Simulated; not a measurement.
# A series of single points on BN

System: BN (R3m, 2 atoms in the cell).
Method: DFT LDA+D3(BJ), scalar-relativistic, plane waves, PAW, PAW set soft_1, no spin polarisation.

The 9 runs differ only in the geometry, by a shift of atoms along one path in a fixed cell. The shift s is measured from run 5: B1 moves along the Cartesian direction (0.00, 0.00, 1.00), and N2 with it in fixed proportion. The structure derives from a Materials Project entry.

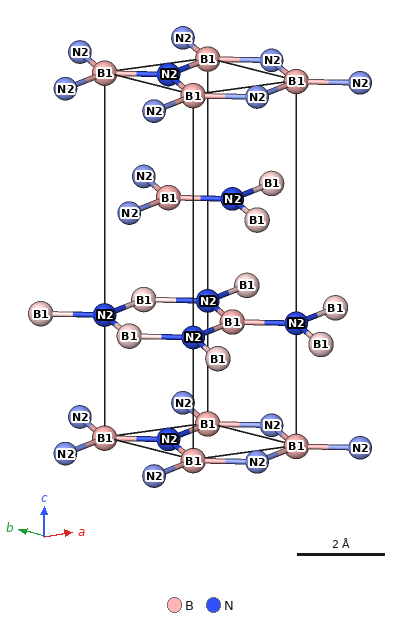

Figure 1. The structure of run 5 (ball-and-stick view of the cell 3 times as large as that of the calculation, set on its symmetry axes, seen at an oblique angle; neighbours outside the cell are drawn fainter; atoms are numbered from 1 in the order of the input).

**Input of run 5**
```yaml
crystal:
  lattice:
    - [1.2905488716, 0.7450987384, 2.9814331897]
    - [-1.2905488716, 0.7450987384, 2.9814331897]
    - [0.0, -1.4901974768, 2.9814331897]
  atoms:
    - { symbol: B, position: [-0.0027805257, -0.0027805257, -0.0027805257] }
    - { symbol: "N", position: [0.3345704654, 0.3345704654, 0.3345704654] }
basis:
  ecutwfc: 520.0
kpoints:
  mp_grid: { grid: [12, 12, 12] }
hamiltonian:
  xc: lda
  pseudopotentials: { kind: paw, paw: { folder: soft_1 } }
  dispersion: d3bj
scf:
  occupations: { method: gaussian, width: 0.05 }
output:
  forces: true
  stress: true
  eigenvalues: true
```

Command:
```bash
dft run input.yaml --threads 1 --pin off --max-ram 2048MiB --backend cpu --events-out ev --progress --plain --runs-dir out
```

Run 4 differs from it as follows:
```diff
-    - { symbol: B, position: [-0.0027805257, -0.0027805257, -0.0027805257] }
-    - { symbol: "N", position: [0.3345704654, 0.3345704654, 0.3345704654] }
+    - { symbol: B, position: [-0.0055979627, -0.0055979627, -0.0055979627] }
+    - { symbol: "N", position: [0.336744842, 0.336744842, 0.336744842] }
```

**Results, with one run withheld**

| run | shift s of B1 (Å) | free energy per atom, from the lowest run given (meV) | pressure (GPa) | gap on the mesh (eV) | force along the path (eV/Å) |
| --- | --- | --- | --- | --- | --- |
| 1 | −0.1008 | 159.89 | −29.77 | 2.99 | 5.053 |
| 2 | −0.0756 | 102.58 | −28.93 | 3.11 | 4.044 |
| 3 | −0.0504 | 57.98 | −28.27 | 3.24 | 3.036 |
| 4 | −0.0252 | ? | ? | ? | ? |
| 5 | 0.0000 | 6.77 | −27.58 | 3.46 | 1.032 |
| 6 | 0.0252 | 0.00 | −27.57 | 3.55 | 0.043 |
| 7 | 0.0504 | 5.63 | −27.78 | 3.63 | −0.934 |
| 8 | 0.0756 | 23.47 | −28.22 | 3.71 | −1.896 |
| 9 | 0.1008 | 53.32 | −28.89 | 3.77 | −2.839 |

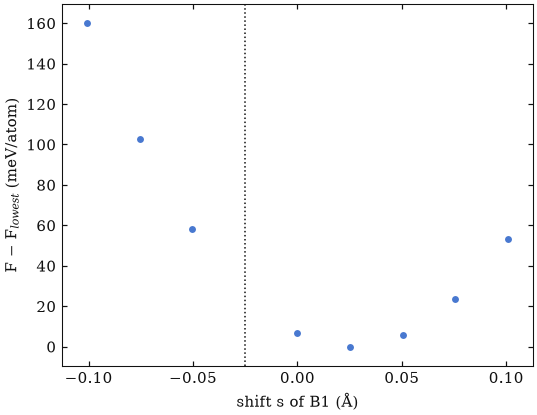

Figure 2. Free energy per atom of the runs given; the dotted line marks run 4.

What should run 4 give?

A cubic polynomial in the coordinate, fitted to the 8 runs given, misses them by at most 0.06 meV per atom. With x = s − 0.0032, it reads F = 5.2738 − 453.59 x + 9812.2 x² − 1198.5 x³ (meV per atom). At run 4 it gives 26.10 meV per atom, and the run itself gives 26.06. The slope of the fit gives a force −dF/ds of 2.028 eV/Å along the path (summed over the atoms that move), and the printed forces give 2.031 eV/Å. The fit has its minimum at s = 0.0264 Å. The gap on the mesh goes, without turning, from 2.99 eV in run 1 to 3.77 eV in run 9; run 4 has 3.35 eV. These are gaps of this functional on this mesh, which can miss the band edges; they aren't the measured gap.

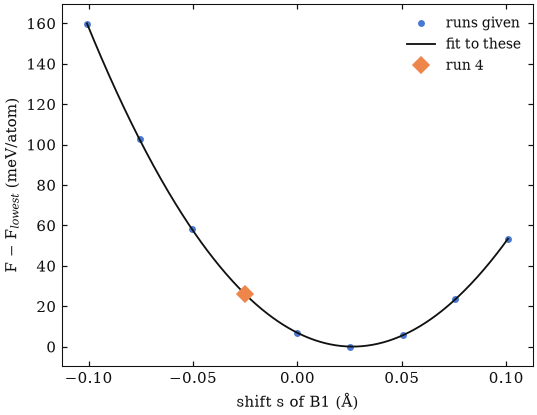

Figure 3. The fit and the withheld run.

**Output, shortened to warnings, some set-up lines, iterations and results (run 4)**
```
Warning: [file] the record states the generating functional pbe (its physics header spells it `PBE`), which answers neither for hamiltonian.xc's functional nor for the lda family's — results may be inconsistent (PPs are generated against a specific XC)
Warning: [file] the record states the generating functional pbe (its physics header spells it `PBE`), which answers neither for hamiltonian.xc's functional nor for the lda family's — results may be inconsistent (PPs are generated against a specific XC)
Warning: the engine holds no damping parameters fitted to this dispersion correction and functional, so the run takes those fitted to pbe (hamiltonian.dispersion, under Limitations)
Basis set: ecut = 520 eV, 473 PW (Γ)
Symmetry: 6 space group operations
k-points: 189 of 1728 (time reversal used)
Initial density: superposition of atomic densities (chi_scale 0.1, normalization cell, long waves kept (reshape's long-wave potential 0.00 eV rms))
[...]
SCF iter   1: F=—  HF=-527.496696 eV  |F-HF|=—  |Δ(HF+E_count)|=         —  Δρ=1.34e-1  dr2=2.97e0  ethr=3.10e-3  ⟨swp⟩=4.1  Hψ=10040  notcnv=0
SCF iter   2: F=—  HF=-526.590887 eV  |F-HF|=—  |Δ(HF+E_count)|=   9.06e-1  Δρ=7.16e-2  dr2=5.13e-1  ethr=3.10e-3  ⟨swp⟩=2.9  Hψ=4868  notcnv=0
SCF iter   3: F=—  HF=-526.453252 eV  |F-HF|=—  |Δ(HF+E_count)|=   1.38e-1  Δρ=2.34e-2  dr2=5.43e-2  ethr=3.10e-3  ⟨swp⟩=2.2  Hψ=3304  notcnv=0
SCF iter   4: F=—  HF=-526.438680 eV  |F-HF|=—  |Δ(HF+E_count)|=   1.46e-2  Δρ=6.57e-3  dr2=3.78e-3  ethr=6.78e-4  ⟨swp⟩=2.0  Hψ=2703  notcnv=0
SCF iter   5: F=—  HF=-526.438060 eV  |F-HF|=—  |Δ(HF+E_count)|=   6.19e-4  Δρ=7.13e-4  dr2=3.61e-5  ethr=4.72e-5  ⟨swp⟩=2.0  Hψ=2448  notcnv=0
SCF iter   6: F=—  HF=-526.438063 eV  |F-HF|=—  |Δ(HF+E_count)|=   2.87e-6  Δρ=7.95e-5  dr2=4.81e-7  ethr=4.51e-7  ⟨swp⟩=1.1  Hψ=1630  notcnv=0
SCF iter   7: F=-526.438063 eV  HF=-526.438063 eV  |F-HF|=1.27e-8  |Δ(HF+E_count)|=   3.62e-9  Δρ=1.12e-5  dr2=1.57e-8  ethr=1.25e-9  ⟨swp⟩=5.4  Hψ=7911  notcnv=0
SCF 1 converged in 7 iterations: F = -526.438063 eV  dr2 = 1.57e-8
SCF converged after 7 iterations
Free energy (F): -526.438063 eV
Harris-Foulkes:  -526.438063 eV  (|F-HF|=1.27e-8)
Internal energy: -526.438063 eV  (E = F + TS)
E sigma→0 (E₀):  -526.438063 eV
Fermi energy:    6.849566 eV
--- Per-component energies (eV) ---
  E_band       = -13.838102
  E_kinetic    = 176.584578
  E_local      = -273.716211  (includes V_loc(G=0)·N_el)
  E_nonlocal   = 44.553858
  E_hartree    = 87.367289
  E_xc         = -89.855916
  E_vxc        = -111.365612  (∫ρ·V_xc dr)
  E_paw        = -191.345187  (= ΣΔE_a)
  E_vpaw       = -24.627638  (= ΣTr[D̂ρ^β])
  E_aug_tail   = -0.000038  (compensation charges beyond the density's cutoff)
  E_ewald      = -279.850206
  E_disp       = -0.302109  (pairwise vdW)
  E_core_change = 0.125878  (= ΣΔE_core)
  E_smearing   = -0.000000  (= −TS)
  E_closure    = -0.000000  (closes the sum)
  Σ components = -526.438063   (vs F -526.438063, Δ=0.00e0)
--- Forces (eV/Å), atoms counted from 1 ---
  atom   1  B      0.00000000    -0.00000000     1.14638281
  atom   2  N     -0.00000000     0.00000000    -1.14627836
  max |Σ_I F_I| component: 1.04e-4 eV/Å
--- Stress (GPa, compression-positive) ---
      -41.657622       0.000000      -0.000000
        0.000000     -41.657622      -0.000000
       -0.000000       0.000000      -0.152463
  P = ⅓ Tr σ = -27.8226 GPa (-278.226 kbar)
```

Notes on the run: the PAW datasets were made with another functional; the dispersion correction has no parameters fitted for this combination and takes those fitted for PBE.

Cost: 9 timed runs behind this (LDA+D3(BJ) single point; inputs of 2 atoms) took 2.1 to 2.3 s of wall time each (median 2.2 s), on one thread of Intel Xeon 6975P-C (Granite Rapids). The hosts were shared, so the times are rough. The program was a development build.
